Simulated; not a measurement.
Geometry relaxation of C2H10SSi (part 1 of 2)

- system: C2H10SSi
- method: RKS PBE0-D4/def2-TZVP

The geometry is a transition state displaced along its imaginary mode. The reaction was set up to form Si1–H7 and S2–H6 and to break Si1–S2 and H6–H7 (atoms counted from 1 in the order of the input); sticks are drawn by distance alone. Figures and captions count atoms from 1; the log counts them from 0 in places.

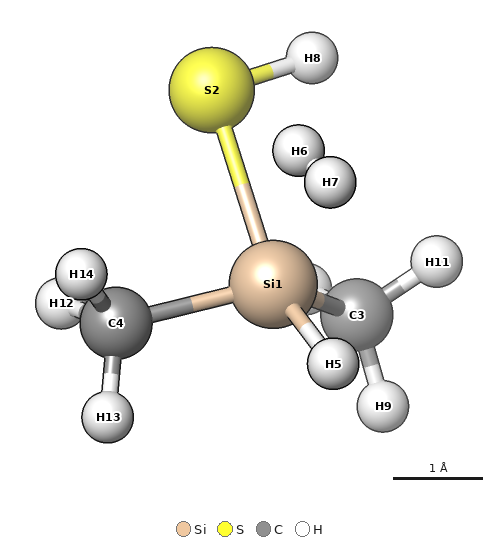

Fig. 1: The structure as given in the input (ball-and-stick view, seen at a tilt; atoms are numbered from 1 in the order of the input). Bond lengths as drawn: C–H 1.08 to 1.10 Å, C–Si 1.80 to 1.88 Å, H–H 0.61 Å, H–S 1.34 Å, H–Si 1.52 Å and S–Si 2.41 Å.

### Summary

```csv
quantity,value
outcome,converged
total energy,−20942.7358 eV
mean-field energy,−20942.4874 eV
dispersion energy,−0.2484 eV
SCF solution under orbital rotations,stable
largest force (length of the vector) at the end,0.001 eV/Å
dipole moment,1.61 D
hardware,"8 threads of Intel Xeon, 54 GiB of memory available, shared host"
wall time,99 s (CPU time 5.4 min)
peak memory,0.56 GiB
```

### Input file
```yaml
crystal:
  periodic: [false, false, false]
  atoms:
    - {symbol: Si, position_ang: [-0.242194, -0.237894, 0.168306]}
    - {symbol: S, position_ang: [2.001280, 0.627521, 0.087171]}
    - {symbol: C, position_ang: [-0.293134, -0.794039, -1.541040]}
    - {symbol: C, position_ang: [-0.830686, 1.397548, 0.871906]}
    - {symbol: H, position_ang: [-1.258450, -1.160445, 0.824678]}
    - {symbol: H, position_ang: [1.100860, -0.760285, 1.366382]}
    - {symbol: H, position_ang: [0.710614, -1.195718, 1.538245]}
    - {symbol: H, position_ang: [2.517616, -0.325920, -0.692011]}
    - {symbol: H, position_ang: [-1.295898, -1.084331, -1.825514]}
    - {symbol: H, position_ang: [0.106384, -0.014306, -2.184858]}
    - {symbol: H, position_ang: [0.348229, -1.672331, -1.634344]}
    - {symbol: H, position_ang: [-0.499096, 2.221245, 0.218630]}
    - {symbol: H, position_ang: [-1.926403, 1.419593, 0.938719]}
    - {symbol: H, position_ang: [-0.439022, 1.579261, 1.863531]}
basis:
  gaussian: {orbitals: def2-TZVP}
hamiltonian: {xc: pbe0, dispersion: d4}
relax: {f_tol: 0.005, max_steps: 200}
```

Launch command:
```bash
dft run in.yaml --threads 8 --pin off --events-out ev --progress --plain --max-ram 19148MiB
```

### What the program printed
```
Functional definition: PBE0
  name "PBE0"
  cite "Adamo & Barone, J. Chem. Phys. 110, 6158 (1999) doi:10.1063/1.478522"
  cite "Perdew, Burke & Ernzerhof, Phys. Rev. Lett. 77, 3865 (1996) doi:10.1103/PhysRevLett.77.3865"
  parent pbe
  parameter a = 0.25
  parameter kappa = 0.804
  parameter beta = 0.06672455060314922
  exchange = (1 - a)*pbe_x(kappa = kappa, mu = beta*pi^2/3) + a*exact_x
  correlation = pbe_c(beta = beta)
1339 factors; their error is unknown
mean field evaluation 1: about -20929.8285 eV, gradient 6.7e1 eV
mean field evaluation 2: about -20926.9954 eV, gradient 7.0e1 eV
mean field evaluation 4: about -20939.6359 eV, gradient 3.3e0 eV
mean field evaluation 8: about -20939.6643 eV, gradient 2.6e-2 eV
mean field evaluation 16: about -20939.7088 eV, gradient 1.3e-4 eV
mean field -20939.70879260 eV, -769.5201046837 hartree, gradient 1.7e-5 eV, S^2 0.000000; 0 other end points of the search recorded, 0 dependent functions left out
the calculation of the forces begins
reference -20939.70882559 eV, -769.5201058962 hartree; 26, 26 occupied and 170, 170 virtual orbitals, 1339 factors
relax step   1: F+E_penalty+E_count = -20939.97888500 eV  Δ(F+E_penalty+E_count) = +0.000e0 eV  max|allowed force component| = 6.755e0 eV/Å  Δτ_max = 0.0000 Å  (28 SCF iters, accepted)
these checks for a lower state are left out or cut short: starts, cluster_reference, orbital_swaps, neighbouring_geometries, increment
1339 factors; their error is unknown
mean field -20940.72180606 eV, -769.5573322417 hartree, gradient 6.0e-6 eV, S^2 0.000000; 0 other end points of the search recorded, 0 dependent functions left out
[... from here on the field's lines of each further geometry are left out, up to the last ...]
relax step   2: F+E_penalty+E_count = -20940.99082882 eV  Δ(F+E_penalty+E_count) = -1.012e0 eV  max|allowed force component| = 1.219e0 eV/Å  Δτ_max = 0.1946 Å  (29 SCF iters, accepted)
relax step   3: F+E_penalty+E_count = -20941.41780495 eV  Δ(F+E_penalty+E_count) = -4.270e-1 eV  max|allowed force component| = 7.478e-1 eV/Å  Δτ_max = 0.1950 Å  (28 SCF iters, accepted)
relax step   4: F+E_penalty+E_count = -20941.87310237 eV  Δ(F+E_penalty+E_count) = -4.553e-1 eV  max|allowed force component| = 8.142e-1 eV/Å  Δτ_max = 0.1960 Å  (27 SCF iters, accepted)
relax step   5: F+E_penalty+E_count = -20942.21476486 eV  Δ(F+E_penalty+E_count) = -3.417e-1 eV  max|allowed force component| = 2.981e-1 eV/Å  Δτ_max = 0.1950 Å  (28 SCF iters, accepted)
relax step   6: F+E_penalty+E_count = -20942.42533599 eV  Δ(F+E_penalty+E_count) = -2.106e-1 eV  max|allowed force component| = 3.562e-1 eV/Å  Δτ_max = 0.1949 Å  (29 SCF iters, accepted)
relax step   7: F+E_penalty+E_count = -20942.54779105 eV  Δ(F+E_penalty+E_count) = -1.225e-1 eV  max|allowed force component| = 2.554e-1 eV/Å  Δτ_max = 0.1980 Å  (29 SCF iters, accepted)
relax step   8: F+E_penalty+E_count = -20942.62504925 eV  Δ(F+E_penalty+E_count) = -7.726e-2 eV  max|allowed force component| = 2.646e-1 eV/Å  Δτ_max = 0.1997 Å  (28 SCF iters, accepted)
relax step   9: F+E_penalty+E_count = -20942.67762153 eV  Δ(F+E_penalty+E_count) = -5.257e-2 eV  max|allowed force component| = 2.484e-1 eV/Å  Δτ_max = 0.1998 Å  (29 SCF iters, accepted)
relax step  10: F+E_penalty+E_count = -20942.70746528 eV  Δ(F+E_penalty+E_count) = -2.984e-2 eV  max|allowed force component| = 1.878e-1 eV/Å  Δτ_max = 0.1999 Å  (28 SCF iters, accepted)
relax step  11: F+E_penalty+E_count = -20942.72276084 eV  Δ(F+E_penalty+E_count) = -1.530e-2 eV  max|allowed force component| = 2.076e-1 eV/Å  Δτ_max = 0.1999 Å  (27 SCF iters, accepted)
relax step  12: F+E_penalty+E_count = -20942.72912677 eV  Δ(F+E_penalty+E_count) = -6.366e-3 eV  max|allowed force component| = 1.087e-1 eV/Å  Δτ_max = 0.2000 Å  (29 SCF iters, accepted)
relax step  13: F+E_penalty+E_count = -20942.73015945 eV  Δ(F+E_penalty+E_count) = -1.033e-3 eV  max|allowed force component| = 1.578e-1 eV/Å  Δτ_max = 0.0635 Å  (29 SCF iters, accepted)
relax step  14: F+E_penalty+E_count = -20942.73089416 eV  Δ(F+E_penalty+E_count) = -7.347e-4 eV  max|allowed force component| = 6.924e-2 eV/Å  Δτ_max = 0.0182 Å  (30 SCF iters, accepted)
relax step  15: F+E_penalty+E_count = -20942.73130463 eV  Δ(F+E_penalty+E_count) = -4.105e-4 eV  max|allowed force component| = 1.110e-2 eV/Å  Δτ_max = 0.0233 Å  (29 SCF iters, accepted)
relax step  16: F+E_penalty+E_count = -20942.73146189 eV  Δ(F+E_penalty+E_count) = -1.573e-4 eV  max|allowed force component| = 9.619e-3 eV/Å  Δτ_max = 0.0271 Å  (29 SCF iters, accepted)
relax step  17: F+E_penalty+E_count = -20942.73158849 eV  Δ(F+E_penalty+E_count) = -1.266e-4 eV  max|allowed force component| = 1.125e-2 eV/Å  Δτ_max = 0.0495 Å  (28 SCF iters, accepted)
relax step  18: F+E_penalty+E_count = -20942.73161745 eV  Δ(F+E_penalty+E_count) = -2.897e-5 eV  max|allowed force component| = 8.931e-3 eV/Å  Δτ_max = 0.0136 Å  (30 SCF iters, accepted)
relax step  19: F+E_penalty+E_count = -20942.73169127 eV  Δ(F+E_penalty+E_count) = -7.381e-5 eV  max|allowed force component| = 5.042e-3 eV/Å  Δτ_max = 0.0419 Å  (29 SCF iters, accepted)
relax step  20: F+E_penalty+E_count = -20942.73174819 eV  Δ(F+E_penalty+E_count) = -5.692e-5 eV  max|allowed force component| = 1.478e-2 eV/Å  Δτ_max = 0.0452 Å  (29 SCF iters, accepted)
relax step  21: F+E_penalty+E_count = -20942.73181641 eV  Δ(F+E_penalty+E_count) = -6.822e-5 eV  max|allowed force component| = 2.740e-2 eV/Å  Δτ_max = 0.0534 Å  (29 SCF iters, accepted)
relax step  22: F+E_penalty+E_count = -20942.73189556 eV  Δ(F+E_penalty+E_count) = -7.915e-5 eV  max|allowed force component| = 3.965e-2 eV/Å  Δτ_max = 0.0350 Å  (29 SCF iters, accepted)
relax step  23: F+E_penalty+E_count = -20942.73199360 eV  Δ(F+E_penalty+E_count) = -9.804e-5 eV  max|allowed force component| = 8.594e-2 eV/Å  Δτ_max = 0.0996 Å  (29 SCF iters, accepted)
relax step  24: F+E_penalty+E_count = -20942.73213011 eV  Δ(F+E_penalty+E_count) = -1.365e-4 eV  max|allowed force component| = 7.211e-2 eV/Å  Δτ_max = 0.0269 Å  (31 SCF iters, accepted)
relax step  25: F+E_penalty+E_count = -20942.73228467 eV  Δ(F+E_penalty+E_count) = -1.546e-4 eV  max|allowed force component| = 4.308e-2 eV/Å  Δτ_max = 0.0182 Å  (31 SCF iters, accepted)
relax step  26: F+E_penalty+E_count = -20942.73248548 eV  Δ(F+E_penalty+E_count) = -2.008e-4 eV  max|allowed force component| = 2.474e-2 eV/Å  Δτ_max = 0.0578 Å  (29 SCF iters, accepted)
relax step  27: F+E_penalty+E_count = -20942.73280958 eV  Δ(F+E_penalty+E_count) = -3.241e-4 eV  max|allowed force component| = 8.431e-2 eV/Å  Δτ_max = 0.1696 Å  (29 SCF iters, accepted)
relax step  28: F+E_penalty+E_count = -20942.73300506 eV  Δ(F+E_penalty+E_count) = -1.955e-4 eV  max|allowed force component| = 9.463e-2 eV/Å  Δτ_max = 0.0631 Å  (29 SCF iters, accepted)
relax step  29: F+E_penalty+E_count = -20942.73338219 eV  Δ(F+E_penalty+E_count) = -3.771e-4 eV  max|allowed force component| = 1.172e-1 eV/Å  Δτ_max = 0.1184 Å  (29 SCF iters, accepted)
relax step  30: F+E_penalty+E_count = -20942.73367576 eV  Δ(F+E_penalty+E_count) = -2.936e-4 eV  max|allowed force component| = 1.142e-1 eV/Å  Δτ_max = 0.0623 Å  (29 SCF iters, accepted)
relax step  31: F+E_penalty+E_count = -20942.73422635 eV  Δ(F+E_penalty+E_count) = -5.506e-4 eV  max|allowed force component| = 1.227e-1 eV/Å  Δτ_max = 0.1225 Å  (29 SCF iters, accepted)
relax step  32: F+E_penalty+E_count = -20942.73428285 eV  Δ(F+E_penalty+E_count) = -5.650e-5 eV  max|allowed force component| = 2.030e-1 eV/Å  Δτ_max = 0.1681 Å  (29 SCF iters, accepted)
relax step  33: F+E_penalty+E_count = -20942.73476098 eV  Δ(F+E_penalty+E_count) = -4.781e-4 eV  max|allowed force component| = 1.151e-1 eV/Å  Δτ_max = 0.0322 Å  (31 SCF iters, accepted)
relax step  34: F+E_penalty+E_count = -20942.73539323 eV  Δ(F+E_penalty+E_count) = -6.323e-4 eV  max|allowed force component| = 3.836e-3 eV/Å  Δτ_max = 0.0184 Å  (30 SCF iters, accepted)
relax step  35: F+E_penalty+E_count = -20942.73559761 eV  Δ(F+E_penalty+E_count) = -2.044e-4 eV  max|allowed force component| = 2.133e-2 eV/Å  Δτ_max = 0.0630 Å  (29 SCF iters, accepted)
relax step  36: F+E_penalty+E_count = -20942.73571562 eV  Δ(F+E_penalty+E_count) = -1.180e-4 eV  max|allowed force component| = 3.089e-2 eV/Å  Δτ_max = 0.0787 Å  (29 SCF iters, accepted)
relax step  37: F+E_penalty+E_count = -20942.73575516 eV  Δ(F+E_penalty+E_count) = -3.954e-5 eV  max|allowed force component| = 1.698e-2 eV/Å  Δτ_max = 0.0103 Å  (22 SCF iters, accepted)
relax step  38: F+E_penalty+E_count = -20942.73578196 eV  Δ(F+E_penalty+E_count) = -2.680e-5 eV  max|allowed force component| = 2.386e-3 eV/Å  Δτ_max = 0.0111 Å  (22 SCF iters, accepted)
the calculation of the forces begins
reference -20942.48743850 eV, -769.6222180370 hartree; 26, 26 occupied and 170, 170 virtual orbitals, 1339 factors
relax step  39: F+E_penalty+E_count = -20942.73578547 eV  Δ(F+E_penalty+E_count) = -3.507e-6 eV  max|allowed force component| = 8.268e-4 eV/Å  Δτ_max = 0.0086 Å  (22 SCF iters, accepted)
1339 factors; their error is unknown
mean field evaluation 288: about -20942.4421 eV, gradient 4.1e-1 eV
```

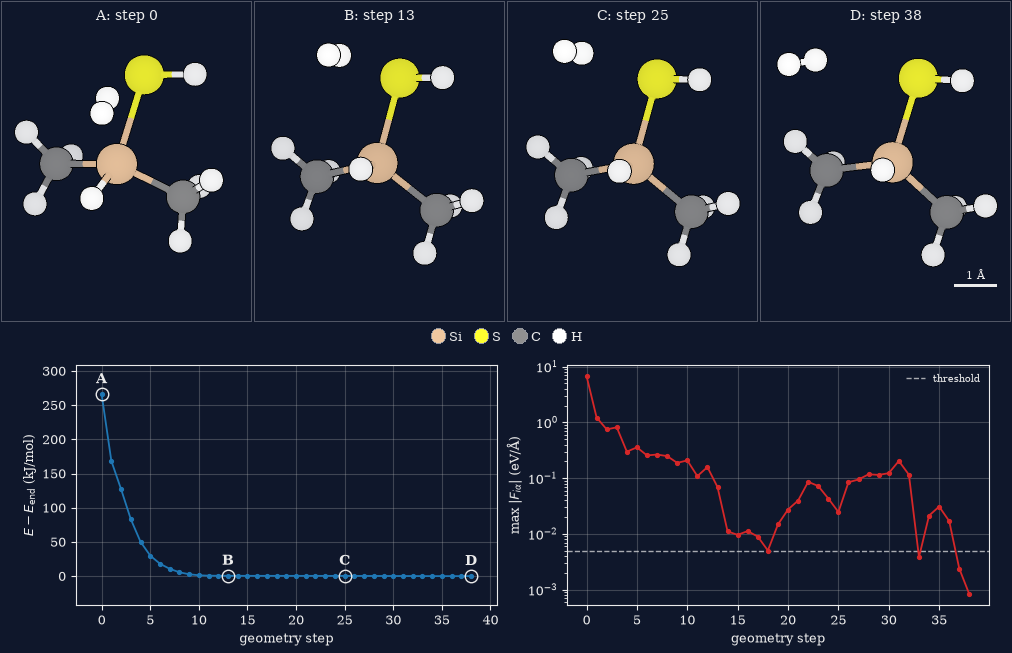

Fig. 2: Frames of the relaxation (ball-and-stick view, seen at a tilt) above the curves, on which the letters mark them (the first geometry is step 0 here and step 1 in the log).

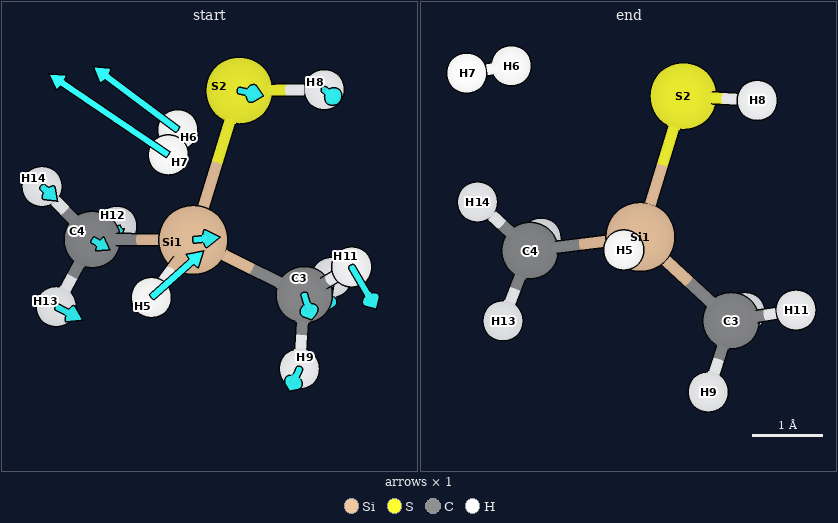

Fig. 3: Before (left) and after (right) the relaxation, at one scale (ball-and-stick view, seen at a tilt). The teal arrows give the displacements, at true length. Over 38 geometry steps the energy falls by 266.0 kJ/mol. The largest force component goes from 6.8 to 0.00083 eV/Å. The largest move after the best rigid fit is that of H7, 2.13 Å. Largest moves by element: H 2.13 Å, C 0.63 Å, S 0.51 Å, Si 0.43 Å. Among the contacts that change: Si1–S2 2.406 → 2.151 Å, H6–H7 0.609 → 0.748 Å, Si1–C3 1.798 → 1.866 Å, Si1–H5 1.521 → 1.489 Å. Among the angles that change: S2–Si1–H5 148.8° → 108.8°, C3–Si1–C4 128.1° → 112.1°, S2–Si1–C4 89.5° → 105.3°. (Atoms are counted from 1 in the order of the input.)

```
mean field -20942.48740253 eV, -769.6222167152 hartree, gradient 1.8e-5 eV, S^2 0.000000; 1 other end points of the search recorded, 0 dependent functions left out
the calculation of the forces begins
reference -20942.48743850 eV, -769.6222180370 hartree; 26, 26 occupied and 170, 170 virtual orbitals, 1339 factors
Total energy: -20942.73582144 eV, -769.6313459416 hartree
Atom 0 at    -0.042933    -0.233941    -0.229749 Å, force    -0.000291     0.000406    -0.000028 eV/Å
Atom 1 at     2.078291     0.106237    -0.113134 Å, force     0.000026    -0.000827    -0.000009 eV/Å
Atom 2 at    -0.619322    -0.287578    -2.003864 Å, force    -0.000186     0.000492    -0.000371 eV/Å
Atom 3 at    -0.818476     1.171879     0.718199 Å, force     0.000025    -0.000007    -0.000210 eV/Å
Atom 4 at    -0.358001    -1.535245     0.422817 Å, force    -0.000118    -0.000150     0.000175 eV/Å
Atom 5 at     1.440994    -0.773878     2.848390 Å, force    -0.000238    -0.000087     0.000412 eV/Å
Atom 6 at     1.078063    -0.910720     3.487620 Å, force     0.000468     0.000166    -0.000341 eV/Å
Atom 7 at     2.413933    -1.024863    -0.755360 Å, force    -0.000198     0.000489     0.000086 eV/Å
Atom 8 at    -1.698893    -0.458923    -2.048934 Å, force     0.000152    -0.000090     0.000024 eV/Å
Atom 9 at    -0.396420     0.653785    -2.511209 Å, force     0.000059    -0.000060    -0.000009 eV/Å
Atom 10 at    -0.127802    -1.093692    -2.553320 Å, force     0.000199    -0.000274     0.000064 eV/Å
Atom 11 at    -0.556089     2.133763     0.270982 Å, force    -0.000231     0.000246     0.000132 eV/Å
Atom 12 at    -1.907621     1.079161     0.709325 Å, force     0.000152    -0.000319    -0.000215 eV/Å
Atom 13 at    -0.485625     1.173914     1.758038 Å, force     0.000180     0.000014     0.000291 eV/Å
Dipole moment:    -0.281610    -0.049707    -0.176542 e Å
```

### Trajectory as extended XYZ (Å, eV, eV/Å), 15 of the 39 frames kept, from step=1 to step=39
```
14
Properties=species:S:1:pos:R:3:forces:R:3 step=1 energy=-20939.97889
Si   -0.2422   -0.2379    0.1683    0.1596   1.6876   0.8076
S     2.0013    0.6275    0.0872   -0.5700   0.2367  -0.3949
C    -0.2931   -0.7940   -1.5410    0.1046  -0.0441  -0.9988
C    -0.8307    1.3975    0.8719   -0.4801   0.2622  -0.9993
H    -1.2585   -1.1604    0.8247    0.6687  -0.2118   0.1059
H     1.1009   -0.7603    1.3664    5.7232   5.4773  -1.7081
H     0.7106   -1.1957    1.5382   -5.6730  -6.7547   3.1920
H     2.5176   -0.3259   -0.6920    0.1071  -0.1842  -0.0868
H    -1.2959   -1.0843   -1.8255   -0.3356  -0.0812  -0.2062
H     0.1064   -0.0143   -2.1849   -0.0190  -0.0287  -0.2546
H     0.3482   -1.6723   -1.6343    0.0366  -0.0768  -0.0600
H    -0.4991    2.2212    0.2186   -0.0786  -0.1897   0.2692
H    -1.9264    1.4196    0.9387    0.1307  -0.0260   0.0153
H    -0.4390    1.5793    1.8635    0.2257  -0.0665   0.3187
```
